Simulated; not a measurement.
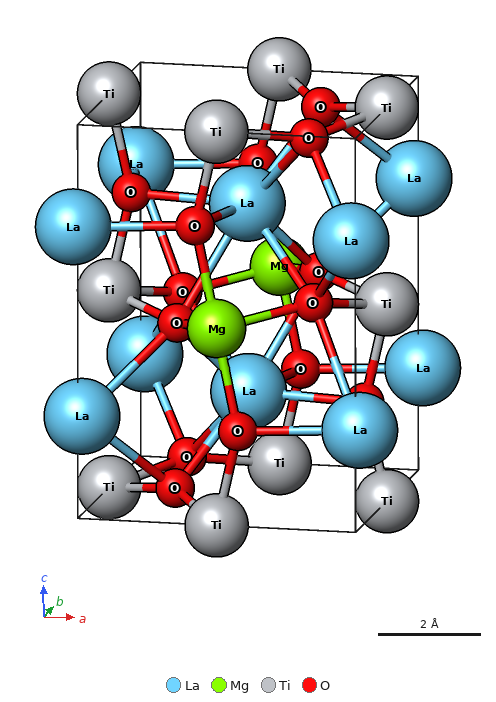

**Figure 1.** The structure as given in the input (ball-and-stick view of the cell of the calculation, seen slightly off an axis).

**Field-gradient calculation, with input and output: La$_{4}$MgTi$_{3}$O$_{12}$ (part 1 of 2)**

System: La$_{4}$MgTi$_{3}$O$_{12}$ (20 atoms in the cell).
Method: DFT, PBE, dispersion d3bjatm, plane waves, PAW, no spin polarisation.

The structure derives from a Materials Project entry. Figures and captions count atoms from 1; the log counts them from 0 in places.

Input file:
```yaml
crystal:
  lattice:
    - [5.597343457, 0.0, 0.0]
    - [-0.0165716647, 5.6585279861, 0.0]
    - [-0.0001643715, -0.015361093, 7.9359403172]
  atoms:
    - { symbol: La, position: [0.006657, 0.038604, 0.253477] }
    - { symbol: La, position: [0.492581, 0.543414, 0.254044] }
    - { symbol: La, position: [0.507419, 0.456586, 0.745956] }
    - { symbol: La, position: [0.993343, 0.961396, 0.746523] }
    - { symbol: Mg, position: [0.5, 0.0, 0.5] }
    - { symbol: Ti, position: [0.0, 0.5, 0.0] }
    - { symbol: Ti, position: [0.0, 0.5, 0.5] }
    - { symbol: Ti, position: [0.5, 0.0, 0.0] }
    - { symbol: O, position: [0.07615, 0.517865, 0.748582] }
    - { symbol: O, position: [0.215924, 0.784605, 0.040004] }
    - { symbol: O, position: [0.198863, 0.789104, 0.457251] }
    - { symbol: O, position: [0.286444, 0.284756, 0.042214] }
    - { symbol: O, position: [0.289539, 0.302262, 0.459018] }
    - { symbol: O, position: [0.418242, 0.022321, 0.754835] }
    - { symbol: O, position: [0.581758, 0.977679, 0.245165] }
    - { symbol: O, position: [0.710461, 0.697738, 0.540982] }
    - { symbol: O, position: [0.713556, 0.715244, 0.957786] }
    - { symbol: O, position: [0.801137, 0.210896, 0.542749] }
    - { symbol: O, position: [0.784076, 0.215395, 0.959996] }
    - { symbol: O, position: [0.92385, 0.482135, 0.251418] }
kpoints:
  mp_grid: { grid: [6, 6, 4] }
scf:
  occupations: { method: fermi_dirac, width: 0.05 }
hamiltonian:
  xc: pbe
  pseudopotentials: { kind: paw }
  dispersion: d3bjatm
output:
  forces: true
  stress: true
  populations: true
  efg:
    quadrupole_moments_barn: { La: 0.206, Mg: 0.1994, Ti: 0.247, O: -0.02558 }
    contact_densities: true
  write_density: true
  write_potential: true
  elf: true
  volumetric_format: npy
```

Launch command:
```bash
dft run input.yaml --threads 2 --pin off --max-ram 5120MiB --backend cpu --events-out ev --progress --plain --runs-dir out
```

The program's output:
```
La: projections on atomic orbitals take those of the free atom [Kr 4d10] 4f0 5s2 5p6 5d1 6s2, of charge +0.00 (hamiltonian.pseudopotentials.projection_atoms); the dataset's partial waves leave at most 1.9e-5 of an orbital's norm unspanned inside its sphere
La: output.efg is read without spin–orbit coupling, which moves field gradients at and beside such atoms by some per cent and up to a factor of two; PAW files take it under magnetization.noncollinear and magnetization.spin_orbit
Engine: dft, aarch64-unknown-linux-gnu
Pseudopotentials: kind: paw
Pseudopotential: La, paw, valence charge 11, recommended cutoff 420 eV (normal), La.paw
Pseudopotential: Mg, paw, valence charge 10, recommended cutoff 420 eV (normal), Mg.paw
Pseudopotential: Ti, paw, valence charge 12, recommended cutoff 420 eV (normal), Ti.paw
Pseudopotential: O, paw, valence charge 6, recommended cutoff 420 eV (normal), O.paw
Functional definition: PBE
  parameter kappa = 0.804
  parameter beta = 0.06672455060314922
  exchange = pbe_x(kappa = kappa, mu = beta*pi^2/3)
  correlation = pbe_c(beta = beta)
Crystal: 20 atoms, lattice volume = 251.353 Å³
Basis set: ecut = 420 eV, 4897 PW (Γ), exchange–correlation on 80×80×108 points (8 copies of the dense FFT grid, shifted against one another)
Bands: 101, of which v1, the nominal top of the filled ones, is band 81 counted from 1 (80 counted from 0)
Symmetry: 2 space group operations
Space group: P-1 (ITA 2), of the structure as read, at distance tolerance 6.3e-5 Å
k-points: 76 of 144
Non-local potential: La, projectors of the file, l = 0: 3, l = 1: 2, l = 2: 2, l = 3: 3
Non-local potential: Mg, projectors of the file, l = 0: 3, l = 1: 2, l = 2: 1
Non-local potential: Ti, projectors of the file, l = 0: 3, l = 1: 2, l = 2: 3, l = 3: 1
Non-local potential: O, projectors of the file, l = 0: 2, l = 1: 2, l = 2: 1
PAW form: soft (Blöchl's): semilocal exchange-correlation on the pseudo side does not see the compensation charge
PAW one-centre angular grid: La, 590 points (default); XC on 64 Gauss nodes
PAW one-centre angular grid: Mg, 110 points (default); XC on 64 Gauss nodes
PAW one-centre angular grid: Ti, 590 points (default); XC on 64 Gauss nodes
PAW one-centre angular grid: O, 110 points (default); XC on 64 Gauss nodes
Initial density: superposition of atomic densities (neutral atoms: chi_scale 0, normalization atom), corrected by the library's trained network
Initial wavefunctions: pseudopotential atomic-orbital guess
Functional: x = pbe(κ = 0.804, μ = 0.2195149727645171), c = pbe(β = 0.06672455060314922)
SCF iter   1: F=—  HF=-41272.570589 eV  |F-HF|=—  |Δ(HF+E_count)|=         —  Δρ=8.61e-3  dr2=3.93e-1  ethr=1.77e-3  ⟨swp⟩=6.0  Hψ=29078  notcnv=0
preconditioner: auto → Kerker (q_TF=auto, 2.536 Å⁻¹)  [metal: Δε(μ)=0.009 eV  Ē_g=11.439 eV  σ=0.050 eV  W_gap=0.05  n_scr=66 (ndim 8)  ℏωp=25.9 eV  f_vac=0.000  D(μ)=9.60/eV (n_scr^D=86)]
SCF iter   2: F=—  HF=-41272.541176 eV  |F-HF|=—  |Δ(HF+E_count)|=   2.94e-2  Δρ=3.84e-3  dr2=1.06e-1  ethr=2.43e-4  ⟨swp⟩=3.8  Hψ=13271  notcnv=0  defer=6
SCF iter   3: F=—  HF=-41272.531459 eV  |F-HF|=—  |Δ(HF+E_count)|=   9.72e-3  Δρ=9.81e-4  dr2=8.85e-3  ethr=6.53e-5  ⟨swp⟩=3.7  Hψ=12736  notcnv=0  defer=9
SCF iter   4: F=—  HF=-41272.530333 eV  |F-HF|=—  |Δ(HF+E_count)|=   1.13e-3  Δρ=4.41e-4  dr2=1.77e-3  ethr=5.46e-6  ⟨swp⟩=3.1  Hψ=13874  notcnv=0  defer=7
SCF iter   5: F=—  HF=-41272.530045 eV  |F-HF|=—  |Δ(HF+E_count)|=   2.88e-4  Δρ=2.24e-4  dr2=4.49e-4  ethr=1.09e-6  ⟨swp⟩=2.0  Hψ=10189  notcnv=0  defer=6
SCF iter   6: F=—  HF=-41272.529956 eV  |F-HF|=—  |Δ(HF+E_count)|=   8.93e-5  Δρ=1.03e-4  dr2=6.87e-5  ethr=2.77e-7  ⟨swp⟩=2.0  Hψ=11349  notcnv=0  defer=6
SCF iter   7: F=—  HF=-41272.529874 eV  |F-HF|=—  |Δ(HF+E_count)|=   8.25e-5  Δρ=4.50e-5  dr2=8.43e-6  ethr=4.24e-8  ⟨swp⟩=2.0  Hψ=13529  notcnv=0  defer=6
SCF iter   8: F=—  HF=-41272.529873 eV  |F-HF|=—  |Δ(HF+E_count)|=   8.06e-7  Δρ=2.45e-5  dr2=1.67e-6  ethr=5.20e-9  ⟨swp⟩=2.0  Hψ=12962  notcnv=0  defer=6
SCF iter   9: F=—  HF=-41272.529873 eV  |F-HF|=—  |Δ(HF+E_count)|=   2.21e-7  Δρ=7.97e-6  dr2=2.16e-7  ethr=1.03e-9  ⟨swp⟩=2.0  Hψ=12564  notcnv=0  defer=6
SCF iter  10: F=-41272.529873 eV  HF=-41272.529873 eV  |F-HF|=2.14e-8  |Δ(HF+E_count)|=   1.63e-8  Δρ=2.71e-6  dr2=3.35e-8  ethr=6.17e-11  ⟨swp⟩=18.0  Hψ=60142  notcnv=0
SCF 1 converged in 10 iterations: F = -41272.529873 eV  dr2 = 3.35e-8
  greatest PAW one-centre occupation: 1.000 electrons in one spin orbital (limit 2), on the Mg atom at site 4 (counted from 0), in its partial waves of l = 0
```

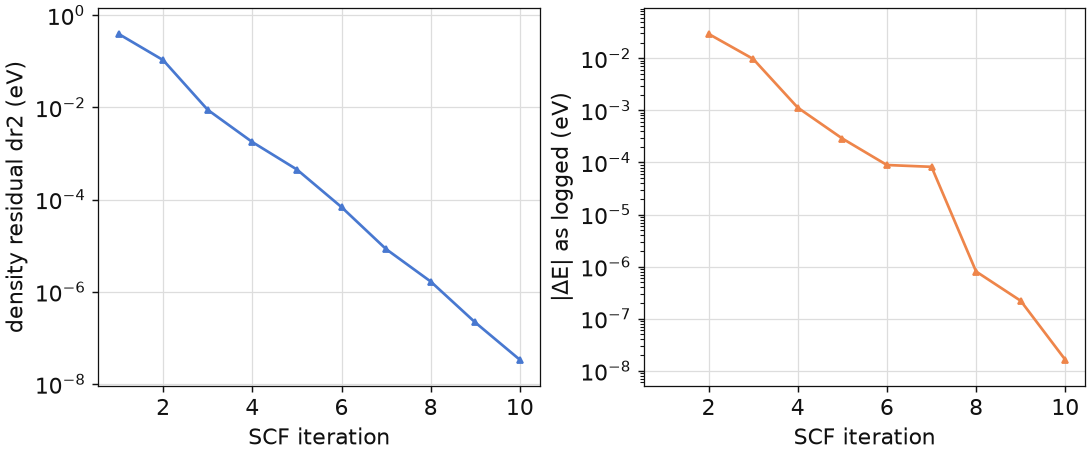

**Figure 2.** Convergence of the self-consistent field: density residual dr2 and size of the energy change against the SCF iteration. The residual falls at every step.

```
SCF converged after 10 iterations
Free energy (F): -41272.529873 eV
Harris-Foulkes:  -41272.529873 eV  (|F-HF|=2.14e-8)
Internal energy: -41272.452708 eV  (E = F + TS)
E sigma→0 (E₀):  -41272.491290 eV
Entropy (-TS):   -0.077164 eV (-3.858 meV/atom)
Fermi energy:    13.861936 eV
--- Per-component energies (eV) ---
  E_band       = -663.212608
  E_kinetic    = 3772.896411
  E_local      = -8857.095276  (includes V_loc(G=0)·N_el)
  E_nonlocal   = 1072.254980
  E_hartree    = 3353.431793
  E_xc         = -1776.251442
  E_vxc        = -2139.530900  (∫ρ·V_xc dr)
  E_paw        = -26995.824393  (= ΣΔE_a)
  E_vpaw       = -1218.634430  (= ΣTr[D̂ρ^β])
  E_aug_tail   = 0.029774  (compensation charges beyond the density's cutoff)
  E_ewald      = -11836.679519
  E_disp       = -5.215036  (pairwise vdW)
  E_smearing   = -0.077164  (= −TS)
  E_closure    = 0.000000  (closes the sum)
  Σ components = -41272.529873   (vs F -41272.529873, Δ=0.00e0)
--- Forces (eV/Å), atoms counted from 1 ---
  atom   1  La     0.00835044     0.04035770    -0.01924503
  atom   2  La     0.00583356     0.02795710    -0.01564797
  atom   3  La    -0.00583356    -0.02795710     0.01564797
  atom   4  La    -0.00835044    -0.04035770     0.01924503
  atom   5  Mg     0.00000000     0.00000000     0.00000000
  atom   6  Ti     0.00000000     0.00000000     0.00000000
  atom   7  Ti     0.00000000     0.00000000     0.00000000
  atom   8  Ti     0.00000000     0.00000000     0.00000000
  atom   9  O     -0.08250153    -0.05308507     0.10035331
  atom  10  O     -0.05415331    -0.09737063    -0.03139147
  atom  11  O     -0.02759982    -0.07761295     0.04207374
  atom  12  O     -0.05572765    -0.01895881    -0.04996774
  atom  13  O     -0.06239387     0.00754633     0.03093989
  atom  14  O      0.05173494    -0.04893345     0.07209294
  atom  15  O     -0.05173494     0.04893345    -0.07209294
  atom  16  O      0.06239387    -0.00754633    -0.03093989
  atom  17  O      0.05572765     0.01895881     0.04996774
  atom  18  O      0.02759982     0.07761295    -0.04207374
  atom  19  O      0.05415331     0.09737063     0.03139147
  atom  20  O      0.08250153     0.05308507    -0.10035331
  max |Σ_I F_I| component: 4.16e-17 eV/Å
--- Stress (GPa, compression-positive) ---
       -3.846947      -0.073472       0.030337
       -0.073472      -3.627678       0.238105
        0.030337       0.238105      -3.944123
  P = ⅓ Tr σ = -3.8062 GPa (-38.062 kbar)
--- PAW observables at the nuclei: V_zz in 10²¹ V/m², potentials from the cell's mean, atoms counted from 1 ---
  atom   1  La V_zz =    -9.973566   η = 0.5139   by run symmetry: allowed   C_q = -49.6789 MHz
            electrostatic potential = -9877.577690 V   contact ρ = 2247065.421529 e/Å³
  atom   2  La V_zz =   -11.155203   η = 0.5435   by run symmetry: allowed   C_q = -55.5647 MHz
            electrostatic potential = -9877.541273 V   contact ρ = 2247066.033466 e/Å³
  atom   3  La V_zz =   -11.155203   η = 0.5435   by run symmetry: allowed   C_q = -55.5647 MHz
            electrostatic potential = -9877.541273 V   contact ρ = 2247066.033466 e/Å³
  atom   4  La V_zz =    -9.973566   η = 0.5139   by run symmetry: allowed   C_q = -49.6789 MHz
            electrostatic potential = -9877.577690 V   contact ρ = 2247065.421529 e/Å³
  atom   5  Mg V_zz =    +0.278571   η = 0.7952   by run symmetry: allowed   C_q = +1.3431 MHz
            electrostatic potential = -1109.328326 V   contact ρ = 7796.276752 e/Å³
  atom   6  Ti V_zz =    -1.250949   η = 0.6903   by run symmetry: allowed   C_q = -7.4712 MHz
            electrostatic potential = -2531.639872 V   contact ρ = 56785.507896 e/Å³
  atom   7  Ti V_zz =    -1.392204   η = 0.5268   by run symmetry: allowed   C_q = -8.3148 MHz
            electrostatic potential = -2531.446830 V   contact ρ = 56788.603783 e/Å³
  atom   8  Ti V_zz =    -1.938902   η = 0.4069   by run symmetry: allowed   C_q = -11.5800 MHz
            electrostatic potential = -2531.558755 V   contact ρ = 56787.242441 e/Å³
  atom   9  O  V_zz =    -1.099576   η = 0.8163   by run symmetry: allowed   C_q = +0.6801 MHz
            electrostatic potential = -628.091705 V   contact ρ = 2157.224721 e/Å³
  atom  10  O  V_zz =    -1.248795   η = 0.3472   by run symmetry: allowed   C_q = +0.7724 MHz
            electrostatic potential = -628.118243 V   contact ρ = 2157.195655 e/Å³
  atom  11  O  V_zz =    -1.459461   η = 0.8302   by run symmetry: allowed   C_q = +0.9027 MHz
            electrostatic potential = -628.546316 V   contact ρ = 2157.038445 e/Å³
  atom  12  O  V_zz =    -1.365209   η = 0.3209   by run symmetry: allowed   C_q = +0.8444 MHz
            electrostatic potential = -628.153003 V   contact ρ = 2157.210334 e/Å³
  atom  13  O  V_zz =    +1.163467   η = 0.9794   by run symmetry: allowed   C_q = -0.7196 MHz
            electrostatic potential = -628.546318 V   contact ρ = 2157.086136 e/Å³
  atom  14  O  V_zz =    -0.612609   η = 0.5530   by run symmetry: allowed   C_q = +0.3789 MHz
            electrostatic potential = -628.579319 V   contact ρ = 2157.081601 e/Å³
  atom  15  O  V_zz =    -0.612609   η = 0.5530   by run symmetry: allowed   C_q = +0.3789 MHz
            electrostatic potential = -628.579319 V   contact ρ = 2157.081601 e/Å³
  atom  16  O  V_zz =    +1.163467   η = 0.9794   by run symmetry: allowed   C_q = -0.7196 MHz
            electrostatic potential = -628.546318 V   contact ρ = 2157.086136 e/Å³
  atom  17  O  V_zz =    -1.365209   η = 0.3209   by run symmetry: allowed   C_q = +0.8444 MHz
            electrostatic potential = -628.153003 V   contact ρ = 2157.210334 e/Å³
  atom  18  O  V_zz =    -1.459461   η = 0.8302   by run symmetry: allowed   C_q = +0.9027 MHz
            electrostatic potential = -628.546316 V   contact ρ = 2157.038445 e/Å³
  atom  19  O  V_zz =    -1.248795   η = 0.3472   by run symmetry: allowed   C_q = +0.7724 MHz
            electrostatic potential = -628.118243 V   contact ρ = 2157.195655 e/Å³
  atom  20  O  V_zz =    -1.099576   η = 0.8163   by run symmetry: allowed   C_q = +0.6801 MHz
            electrostatic potential = -628.091705 V   contact ρ = 2157.224721 e/Å³
--- Band table (eV; the first three rows and the last of 76) ---
  k-point 0: bands = ["-61.7228", "-44.9139", "-44.7435", "-44.5957", "-28.4969", "-28.4845", "-28.4750", "-21.2776", "-21.2115", "-21.1715", "-21.1032", "-21.0469", "-21.0163", "-20.9410", "-20.9144", "-20.8561", "-19.4703", "-19.4012", "-19.3607", "-19.3183", "-6.9086", "-6.3963", "-6.3324", "-6.1867", "-6.1798", "-6.0401", "-5.7957", "-5.6745", "-5.6078", "-5.5978", "-5.3673", "-5.3190", "-3.2734", "-3.2022", "-3.2013", "-3.0998", "-2.9872", "-2.8772", "-2.8609", "-2.7598", "-2.5929", "-2.3286", "-2.0629", "-2.0184", "6.3829", "6.5404", "6.6330", "6.8144", "7.2464", "7.5472", "7.7281", "7.7410", "7.7725", "7.7965", "8.0218", "8.1156", "8.1683", "8.2377", "8.2632", "8.3253", "8.3861", "8.4564", "8.5088", "8.8466", "8.9551", "8.9896", "9.0390", "9.2040", "9.3173", "9.4094", "9.5662", "9.6342", "9.7240", "9.8470", "9.8644", "9.9614", "10.1279", "10.3092", "10.3509", "10.4214", "13.3295", "13.6367", "13.6897", "14.2090", "14.4309", "14.4989", "14.8049", "14.8854", "14.9865", "15.2513", "15.2860", "15.3117", "15.3497", "15.3940", "15.4201", "15.4448", "15.4563", "15.4751", "15.5134", "15.5321", "15.5448"]
  k-point 1: bands = ["-61.7228", "-44.9139", "-44.7435", "-44.5957", "-28.4969", "-28.4845", "-28.4750", "-21.2775", "-21.2111", "-21.1698", "-21.1033", "-21.0469", "-21.0164", "-20.9418", "-20.9155", "-20.8565", "-19.4602", "-19.4112", "-19.3548", "-19.3244", "-6.8241", "-6.3821", "-6.3079", "-6.2653", "-6.1855", "-6.0639", "-5.7936", "-5.7145", "-5.6125", "-5.5505", "-5.3982", "-5.3655", "-3.2237", "-3.2062", "-3.1860", "-3.1226", "-2.9869", "-2.8810", "-2.7468", "-2.6945", "-2.5330", "-2.4021", "-2.1785", "-2.0739", "6.4815", "6.6079", "6.8080", "6.9476", "7.2466", "7.5888", "7.6381", "7.7341", "7.8151", "7.8351", "7.9746", "8.0199", "8.1044", "8.1765", "8.2217", "8.2568", "8.2858", "8.4813", "8.6382", "8.7261", "8.8418", "8.9161", "9.1145", "9.1535", "9.3014", "9.4422", "9.5865", "9.6863", "9.7660", "9.8846", "9.9210", "9.9732", "10.0351", "10.2094", "10.2739", "10.3518", "13.3616", "13.7727", "13.7913", "14.1962", "14.4150", "14.4616", "14.7256", "14.9115", "14.9600", "15.2684", "15.3009", "15.3101", "15.3679", "15.3815", "15.3962", "15.4222", "15.4556", "15.4896", "15.5054", "15.5257", "15.5469"]
```

The run behind this (20 atoms in its input) took 2.1 min of wall time on 2 threads of Arm Neoverse V2, with a peak memory of 1.6 GiB. The host was shared with other jobs. The program was a development build.
